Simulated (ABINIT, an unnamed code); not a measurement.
# Tb (P6_3/mmc): phonons and their coupling to the electrons, part 6 of 6

Aim: phonons of metallic Tb (P6_3/mmc) and how strongly they couple to the electrons.

ABINIT 10.8.3; DFT PBE, scalar-relativistic, plane waves, PseudoDojo norm-conserving, 4f in core pseudopotentials.

So far, electron-phonon coupling constant: step 10 (electron-phonon sums) 0.923; step 11 (integration Gaussian, broadening 0.005 Ha) 0.795; step 12 (integration Gaussian, broadening 0.01 Ha) 0.586. Also logarithmic mean frequency weighted by the coupling (K): step 10 101; step 11 97.7; step 12 98.3.

**14. Cross-check with the unnamed code**

A second program on the same cell, potentials, cutoff and meshes tests the implementation of the phonon response, not its convergence. Its couplings are summed in its own way.

This step: DFT PBE, scalar-relativistic, plane waves, norm-conserving pseudopotentials, 4f in core (unnamed code).

Input file input.yaml:

```yaml
crystal:
  lattice:
    - [3.6194902802, 0.0, 0.0]
    - [-1.8097451401, 3.1345705314, 0.0]
    - [0.0, 0.0, 5.6821845907]
  atoms:
    - { symbol: Tb, position: [0.3333333333, 0.6666666667, 0.25] }
    - { symbol: Tb, position: [0.6666666667, 0.3333333333, 0.75] }
kpoints:
  mp_grid: { grid: [9, 9, 6] }
hamiltonian:
  xc: pbe
  pseudopotentials:
    kind: nc
    paw: { Tb: "pseudopotentials/pbe/nc/lanthanide_3plus/Tb.nc.paw" }
    accuracy: standard
scf:
  occupations: { method: gaussian, width: 0.27211 }
output:
  eigenvalues: true
basis:
  ecutwfc: 571.439
phonons:
  method: dfpt
  qmesh: [3, 3, 2]
  temperatures: { t_max: 1000, t_step: 50 }
  qpath:
    path:
      - [[0.0, 0.0, 0.0], [0.5, 0.0, 0.0], [0.33333333, 0.33333333, 0.0], [0.0, 0.0, 0.0], [0.0, 0.0, 0.5], [0.5, 0.0, 0.5], [0.33333333, 0.33333333, 0.5], [0.0, 0.0, 0.5]]
      - [[0.5, 0.0, 0.5], [0.5, 0.0, 0.0]]
      - [[0.33333333, 0.33333333, 0.5], [0.33333333, 0.33333333, 0.0]]
    npoints: 10
  electrical_resistivity: { temperatures: [77, 300], mesh: [18, 18, 12] }
```

Started as:

```console
> dft run input.yaml --threads 4 --pin off --max-ram 16384MiB --backend cpu --events-out ev --progress --plain --runs-dir out
```

Numbers of over 12 decimals in the logs are rounded to 6 here.

The program printed:

```text
Warning: basis.ecutwfc = 571.439 eV is below the records' recommended 680.284656 eV, and the density's cutoff is lower with it unless basis.ecutrho_ratio is high enough to keep the records' density cutoff: compare with a run at a higher cutoff
Engine: dft, aarch64-unknown-linux-gnu
Pseudopotentials: kind: nc
Pseudopotential: Tb, nc, valence charge 11, recommended cutoff 680.284656 eV (normal), <dir>
Functional definition: PBE
  parameter kappa = 0.804
  parameter beta = 0.066725
  exchange = pbe_x(kappa = kappa, mu = beta*pi^2/3)
  correlation = pbe_c(beta = beta)
Crystal: 2 atoms, lattice volume = 64.467 Å³
Basis set: ecut = 571.439 eV, 1973 PW (Γ), exchange–correlation on 60×60×96 points (8 copies of the dense FFT grid, shifted against one another)
Bands: 15, of which v1, the nominal top of the filled ones, is band 11 counted from 1 (10 counted from 0)
Symmetry: 24 space group operations
k-points: 48 of 486
Non-local potential: Tb, projectors of the file, l = 0: 2, l = 1: 2, l = 2: 2, l = 3: 1
Initial density: superposition of atomic densities (chi_scale 0.1, normalization cell)
Initial wavefunctions: pseudopotential atomic-orbital guess
Functional: x = pbe(κ = 0.804, μ = 0.219515), c = pbe(β = 0.066725)
SCF iter   1: F=—  HF=-2320.948510 eV  |F-HF|=—  |Δ(HF+E_count)|=         —  Δρ=1.13e-2  dr2=1.18e-1  ethr=3.10e-3  ⟨swp⟩=4.9  Hψ=3188  notcnv=0
preconditioner: auto → Kerker (q_TF=auto, 2.281 Å⁻¹)  [metal: Δε(μ)=0.068 eV  Ē_g=2.745 eV  σ=0.272 eV  W_gap=0.14  n_scr=10 (ndim 8)  ℏωp=11.3 eV  f_vac=0.000  D(μ)=3.49/eV (n_scr^D=34)]
SCF iter   2: F=—  HF=-2320.932036 eV  |F-HF|=—  |Δ(HF+E_count)|=   1.65e-2  Δρ=7.34e-3  dr2=5.04e-2  ethr=5.37e-4  ⟨swp⟩=1.2  Hψ=1114  notcnv=0
SCF iter   3: F=—  HF=-2320.922803 eV  |F-HF|=—  |Δ(HF+E_count)|=   9.23e-3  Δρ=1.08e-3  dr2=5.69e-4  ethr=2.29e-4  ⟨swp⟩=2.6  Hψ=1223  notcnv=0
SCF iter   4: F=—  HF=-2320.922760 eV  |F-HF|=—  |Δ(HF+E_count)|=   4.26e-5  Δρ=8.89e-5  dr2=5.29e-6  ethr=2.59e-6  ⟨swp⟩=1.8  Hψ=1029  notcnv=0
SCF iter   5: F=—  HF=-2320.922760 eV  |F-HF|=—  |Δ(HF+E_count)|=   1.90e-7  Δρ=2.62e-5  dr2=4.30e-7  ethr=2.40e-8  ⟨swp⟩=2.6  Hψ=1271  notcnv=0
SCF iter   6: F=—  HF=-2320.922760 eV  |F-HF|=—  |Δ(HF+E_count)|=   2.14e-7  Δρ=3.74e-6  dr2=6.86e-9  ethr=1.96e-9  ⟨swp⟩=2.7  Hψ=1222  notcnv=0
SCF iter   7: F=—  HF=-2320.922760 eV  |F-HF|=—  |Δ(HF+E_count)|=  5.33e-10  Δρ=5.80e-7  dr2=1.41e-10  ethr=3.12e-11  ⟨swp⟩=2.0  Hψ=1258  notcnv=0
SCF iter   8: F=-2320.922760 eV  HF=-2320.922760 eV  |F-HF|=9.09e-13  |Δ(HF+E_count)|=  5.87e-11  Δρ=9.04e-8  dr2=4.98e-12  ethr=1.00e-12  ⟨swp⟩=7.3  Hψ=3964  notcnv=0
SCF 1 converged in 8 iterations: F = -2320.922760 eV  dr2 = 4.98e-12
NSCF: frozen V_eff on 48 k-points
NSCF: frozen V_eff on 100 k-points
DFPT response loops at q = (0, 0, 0) (fractional): preconditioner auto → Kerker (q_TF=auto, 2.281 Å⁻¹) (partly filled bands, converged f_vac=0.000); β = 1.00, the filter's whole step (`scf.mixing.beta` (0.50) is not read by the response loops under this deck's `scf.mixing.preconditioner`; to damp them name `kerker` or `kerker_dos`, under which they read `scf.mixing.beta`, and type it under 1.00, their step now; both keys bind the ground state too); Broyden in place of MSR1
NSCF: frozen V_eff on 200 k-points
DFPT response loops at q = (0, 0, -0.5) (fractional): mixed as the last ones told, above
NSCF: frozen V_eff on 360 k-points
DFPT response loops at q = (0, 0.333333, 0) (fractional): mixed as the last ones told, above
NSCF: frozen V_eff on 360 k-points
DFPT response loops at q = (0, 0.333333, -0.5) (fractional): mixed as the last ones told, above
NSCF: frozen V_eff on 360 k-points
DFPT response loops at q = (0.333333, 0.333333, 0) (fractional): mixed as the last ones told, above
NSCF: frozen V_eff on 360 k-points
DFPT response loops at q = (0.333333, 0.333333, -0.5) (fractional): mixed as the last ones told, above
SCF iter   1: F=—  HF=-2320.948510 eV  |F-HF|=—  |Δ(HF+E_count)|=         —  Δρ=1.13e-2  dr2=1.18e-1  ethr=3.10e-3  ⟨swp⟩=4.9  Hψ=3188  notcnv=0
SCF iter   2: F=—  HF=-2320.932036 eV  |F-HF|=—  |Δ(HF+E_count)|=   1.65e-2  Δρ=7.34e-3  dr2=5.04e-2  ethr=5.37e-4  ⟨swp⟩=1.2  Hψ=1114  notcnv=0
SCF iter   3: F=—  HF=-2320.922803 eV  |F-HF|=—  |Δ(HF+E_count)|=   9.23e-3  Δρ=1.08e-3  dr2=5.69e-4  ethr=2.29e-4  ⟨swp⟩=2.6  Hψ=1223  notcnv=0
SCF iter   4: F=—  HF=-2320.922760 eV  |F-HF|=—  |Δ(HF+E_count)|=   4.26e-5  Δρ=8.89e-5  dr2=5.29e-6  ethr=2.59e-6  ⟨swp⟩=1.8  Hψ=1029  notcnv=0
SCF iter   5: F=—  HF=-2320.922760 eV  |F-HF|=—  |Δ(HF+E_count)|=   1.90e-7  Δρ=2.62e-5  dr2=4.30e-7  ethr=2.40e-8  ⟨swp⟩=2.6  Hψ=1271  notcnv=0
SCF iter   6: F=—  HF=-2320.922760 eV  |F-HF|=—  |Δ(HF+E_count)|=   2.14e-7  Δρ=3.74e-6  dr2=6.86e-9  ethr=1.96e-9  ⟨swp⟩=2.7  Hψ=1222  notcnv=0
SCF iter   7: F=—  HF=-2320.922760 eV  |F-HF|=—  |Δ(HF+E_count)|=  5.33e-10  Δρ=5.80e-7  dr2=1.41e-10  ethr=3.12e-11  ⟨swp⟩=2.0  Hψ=1258  notcnv=0
SCF iter   8: F=-2320.922760 eV  HF=-2320.922760 eV  |F-HF|=1.36e-12  |Δ(HF+E_count)|=  6.14e-11  Δρ=9.00e-8  dr2=5.01e-12  ethr=1.00e-12  ⟨swp⟩=3.1  Hψ=1922  notcnv=0
SCF 2 converged in 8 iterations: F = -2320.922760 eV  dr2 = 5.01e-12
NSCF: frozen V_eff on 48 k-points
NSCF: frozen V_eff on 48 k-points
[...]
SCF converged after 8 iterations
Free energy (F): -2320.922760 eV
Harris-Foulkes:  -2320.922760 eV  (|F-HF|=9.09e-13)
Internal energy: -2320.792778 eV  (E = F + TS)
E sigma→0 (E₀):  -2320.857769 eV
Entropy (-TS):   -0.129982 eV (-64.991 meV/atom)
Fermi energy:    10.277081 eV
--- Per-component energies (eV) ---
  E_band       = -235.806419
  E_kinetic    = 560.663435
  E_local      = -1089.838615  (includes V_loc(G=0)·N_el)
  E_nonlocal   = 63.216691
  E_hartree    = 311.847953
  E_xc         = -585.830044
  E_vxc        = -393.543829  (∫ρ·V_xc dr)
  E_ewald      = -1580.852199
  E_smearing   = -0.129982  (= −TS)
  E_closure    = 0.000000  (closes the sum)
  Σ components = -2320.922760   (vs F -2320.922760, Δ=0.00e0)
--- Band table (eV; the first three rows and the last of 48) ---
  k-point 0: bands = [... 7 lower, -11.9434, 5.3630, 8.1550, 11.6423, 12.0229, 12.0229, 12.3599, 12.7176]
  k-point 1: bands = [... 7 lower, -11.9913, 5.5665, 8.0648, 11.3799, 11.9176, 11.9176, 12.1683, 12.5449]
  k-point 2: bands = [... 7 lower, -12.0126, 6.1340, 7.6683, 11.0799, 11.7027, 11.8332, 11.8332, 12.2043]
  k-point 47: bands = [... 7 lower, -12.0746, 9.7092, 9.7092, 9.9016, 9.9016, 10.8777, 10.8777, 13.1652]
--- Phonons (Γ-DFPT): 2 representative perturbations + reference (Σ response iterations 8) ---
  ASR residual: 3.398e-5 → 0.000e0 eV/Å²; symmetrization residual: 2.842e-14 eV/Å²
  ASR residual per site (eV/Å²): 3.40e-5 3.40e-5
  Γ frequencies (cm⁻¹): 0.00 0.00 0.00 61.32 61.32 103.94
--- Phonons (arbitrary-q DFPT): 6 irreducible q on the 3×3×2 mesh ---
  q = [0.0000, 0.0000, 0.0000] (star 1, of the zone-centre solve; hermiticity 1.80e-14, symmetrization 9.00e-15): -0.00 0.00 0.00 61.32 61.32 103.94
  q = [0.0000, 0.0000, -0.5000] (star 1, 2 solved perturbations in 148 linear systems a pass and spin channel, the states on 100 of 486 k-point pairs; hermiticity 1.69e-13, symmetrization 8.80e-14, the responses' own estimated error 2.0e-7 eV/Å²): 45.22 45.22 45.22 45.22 80.85 80.85
  q = [0.0000, 0.3333, 0.0000] (star 6, 3 solved perturbations on 180 of 486 k-point pairs; hermiticity 9.97e-10, symmetrization 4.77e-14, the responses' own estimated error 1.9e-7 eV/Å²): 48.35 51.59 83.52 86.14 91.34 101.95
  q = [0.0000, 0.3333, -0.5000] (star 6, 3 solved perturbations on 180 of 486 k-point pairs; hermiticity 9.24e-10, symmetrization 2.21e-14, the responses' own estimated error 1.9e-7 eV/Å²): 64.16 64.16 67.78 67.78 99.08 99.08
  q = [0.3333, 0.3333, 0.0000] (star 2, 2 solved perturbations in 256 linear systems a pass and spin channel, the states on 180 of 486 k-point pairs; hermiticity 8.02e-11, symmetrization 8.02e-11, the responses' own estimated error 1.9e-7 eV/Å²): 76.04 76.04 76.72 76.72 92.67 100.96
  q = [0.3333, 0.3333, -0.5000] (star 2, 2 solved perturbations in 256 linear systems a pass and spin channel, the states on 180 of 486 k-point pairs; hermiticity 5.21e-10, symmetrization 6.68e-13, the responses' own estimated error 2.0e-7 eV/Å²): 45.80 45.80 95.56 95.56 100.13 100.13
  sum rule: each row above includes the acoustic sum rule's correction from the zone centre's row sums; it moved no ω² by more than (0.24 cm⁻¹)²
  mesh force constants: q→R imaginary residual 0.00e0; ASR residual 3.398e-5 → 0.000e0 eV/Å²; symmetrization residual 1.776e-15 eV/Å²
  interpolated dispersion: 93 rows × 6 modes
  density of states and harmonic sums: on the 21×21×12 q-mesh, interpolated from the force constants of a 3×3×2 supercell (no non-analytic term)
  largest difference from the sums on the solved wave vectors: F 4.70e-2 eV, S 6.13e-5 and C_V 1.43e-5 eV/K
  zero-point energy: 0.028074 eV/cell   skipped modes (ω ≤ 0): 3   left out of the sums: 9.45e-5 of the cell's modes: C_V's classical limit lies that fraction below 3 k_B per atom; for a crystal, a wire or a layer, F and S can be off by more, and a phonons.interpolated_qmesh denser along its periods is the remedy for the sampling
--- Electrical resistivity: potentials and phonons of a 3×3×2 supercell ---
  scattering by harmonic phonons alone, with no dipole-dipole term; scattering by other electrons, impurities, surfaces and spin disorder is left out, and so is spin–orbit coupling
  the resistivity is that of a variational response, whose dependence on the energy is improved iteratively
  at the Fermi level of each mesh (of a tensor a third of its trace):
           mesh   spin    states/(eV spin)  plasma energy (eV)         λ      λ_tr    ħω_log (meV)
       18×18×12                     1.8605              4.3412    0.7861    0.8444           8.131
          9×9×6                     1.8701              4.1563    0.7879    0.8590           8.187
  resistivity on the deck's mesh, µΩ·cm:
     T (K)       trace/3  mesh converged            xx            yy            zz    lowest order   relaxation time
     77.00      1.2846e1              no      1.5411e1      1.5411e1      7.7169e0        1.3332e1          1.2517e1
    300.00      5.8151e1              no      6.9622e1      6.9622e1      3.5208e1        6.0088e1          5.6629e1
  mean free path at 77 K (of a tensor a third of its trace): 9.28 nm by what each carries, 8.37 by the Fermi surface alone
  Hall coefficient in a weak field at 77 K (a third of the trace): -1.217e-10 m³/C (as a tensor it moves by 15.0 % between the two finest meshes); by each state's relaxation time: -1.218e-10 m³/C; by a constant relaxation time: -1.066e-10 m³/C
  mean free path at 300 K (of a tensor a third of its trace): 2.04 nm by what each carries, 1.85 by the Fermi surface alone
  Hall coefficient in a weak field at 300 K (a third of the trace): -1.191e-10 m³/C (as a tensor it moves by 15.9 % between the two finest meshes); by each state's relaxation time: -1.195e-10 m³/C; by a constant relaxation time: -1.058e-10 m³/C
  the resistivity times a path that all electrons share, by the Fermi surface of the deck's mesh alone (a third of the trace): 1.085e-15 Ω·m²
  not converged in the mesh (λ_tr; the resistivity at 77 K by 14.44 %; the resistivity at 300 K by 14.87 %): between neighbouring meshes, the two finest first, λ moves by 0.22 %, λ_tr by 3.04 % and the resistivity by up to 14.87 %; an estimate, no bound, puts it up to 7.7e-7 % above the Boltzmann equation's exact value after up to 3 iterations (at most 30 are made, fewer where the estimate is under 1.0e-6 % of each spin channel's own resistivity)
  vibrations of 18 cells: unjudged by the run; compare a larger repeat
  the changes of the potential over all sites missed a rigid shift's by 0.00 % (the site terms' by 0.00 %)
  at the force constants' own smearing the fine mesh and the k-points of their solves give squared frequencies that differ by 1.2 % of the larger at the most, at (0, 0, -0.5)
```

Elapsed: 3.6 min, on 4 threads of Arm Neoverse V1, shared host; peak memory 2.5 GiB.

Read from the output:

| Property | Result |
| --- | --- |
| sum-rule residual before enforcement | 3.40e-5 eV/Å² |
| mean frequency | 75.5 cm⁻¹ |
| Debye temperature (second moment) | 145 K |
| logarithmic mean frequency | 72.3 cm⁻¹ |
| electron-phonon coupling constant | 0.7861 |
| logarithmic mean frequency weighted by the coupling | 94.4 K |
| lowest optical zone-centre mode | 61.32 cm⁻¹ |
| lowest mode on the q mesh (acoustic ones at the zone centre apart) | 45.22 cm⁻¹ |
| vibrational entropy at 300 K | 51.49 J/(mol atoms K) |

The alpha^2 F has structure finer than the step of the table below, so its rows give means over 1 meV, whole bins alone (the curve runs from 0.025 to 13.0 meV). Peaks (meV: height): 6.5: 0.642, 9.6: 0.508, 11.9: 0.7, 12.6: 1.04.

The alpha^2 F by phonon energy; means over each step:

```tsv
phonon energy (meV)	alpha^2 F
1	3.6e-4
2	0.00385
3	0.0116
4	0.0284
5	0.0651
6	0.362
7	0.552
8	0.399
9	0.377
10	0.393
11	0.346
12	0.534
```

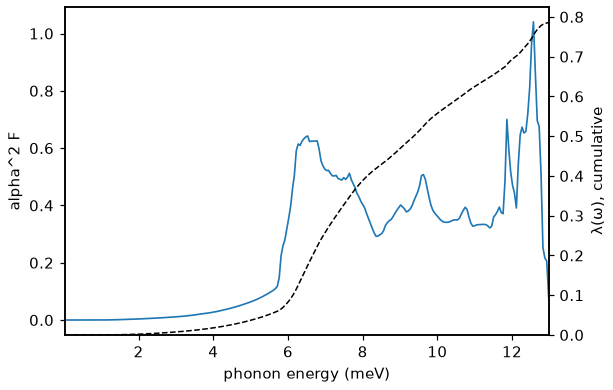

Alpha^2 F, plotted against phonon energy. The dashed line is the running λ.

**15. The two compared: ABINIT PseudoDojo and the unnamed code, PseudoDojo**

Worked out from the results:

```yaml
root_mean_square_difference: 0.03 cm⁻¹
largest_difference: 0.06 cm⁻¹
root_mean_square_difference_on_the_path: 0 cm⁻¹
largest_difference_on_the_path: 0.1 cm⁻¹
```

The two runs side by side. Further quantities:

```tsv
quantity	ABINIT PseudoDojo	unnamed code, PseudoDojo
λ	0.9232	0.786
ω_log (K)	101.3	94.4
```

The interpolated bands of the two lie on top of each other.

At the solved wavevectors the largest difference (acoustic modes at Γ apart) is 0.06 % of the highest mode; λ differs by 17 %.

**16. Outcome**

| Property | Result |
| --- | --- |
| space group after relaxation | P6_3/mmc |
| volume per atom | 32.2 Å³ |
| highest optical zone-centre mode (no LO-TO term) | 103.9 cm⁻¹ |
| lowest optical zone-centre mode | 61.3 cm⁻¹ |
| q mesh | 3×3×2 |
| lowest mode on the q mesh (acoustic ones at the zone centre apart) | 45.3 cm⁻¹ |
| zero-point energy per atom | 14.0 meV |
| heat capacity at 300 K | 24.7 J/(mol atoms K) |
| vibrational entropy at 300 K | 51.5 J/(mol atoms K) |
| electron-phonon coupling constant | 0.923 |
| logarithmic mean frequency weighted by the coupling | 101.3 K |
| density of states at the Fermi level | 3.79 states/eV/cell |
| imaginary modes on the q mesh | none |
| largest difference from the unnamed code, PseudoDojo | 0.06 cm⁻¹ |

What this shows: These meshes don't fix the electron-phonon coupling of Tb (P6_3/mmc): λ on the q mesh runs from 0.59 to 0.92 with the way of summing. Tb (P6_3/mmc) is dynamically stable on the 3×3×2 mesh; its spectrum reaches 108 cm⁻¹. At the PBE level the optical modes of Tb (P6_3/mmc) at the zone centre run from 61 to 104 cm⁻¹. Along axes with an odd number of divisions the mesh misses the zone-boundary points at one half, where instabilities often lie; those are only interpolated. The base run prints -0.62 GPa, mostly the error of a finite basis; the relaxation, with a smoothed and higher cutoff, had brought the cell to rest. λ is 0.92 by tetrahedra on the dense mesh and 0.79 by the unnamed code's sums without a broadening; neither is converged in the meshes. ABINIT PseudoDojo and the unnamed code, PseudoDojo agree to 0.06 cm⁻¹ (0.06 % of the highest mode compared) on all solved modes but the acoustic ones at Γ. These are harmonic frequencies at zero temperature: anharmonic shifts and linewidths and thermal expansion are left out. Spin-orbit coupling is left out, which can matter for the heavy elements here. In a metal the frequencies hang on the k mesh and the smearing, most of all near Kohn anomalies. The 4f electrons are frozen in the core as for a trivalent ion, so their moments and any magnetic order are left out. The unnamed code warns that the cutoff lies 16 % under the one recommended for these files; agreement at one cutoff is not convergence.

[Host names and launcher messages were left out of these logs when they were recorded.]

[Logs are printed without paths, hosts, clocks, repeated set-up lines and the standing remarks that a program may print on its own settings, such as how far it seeks lower states.]

[Hosts, paths, dates, database ids (printed as entryN), source tags and the programs' standing remarks are cut or masked in the printed files.]
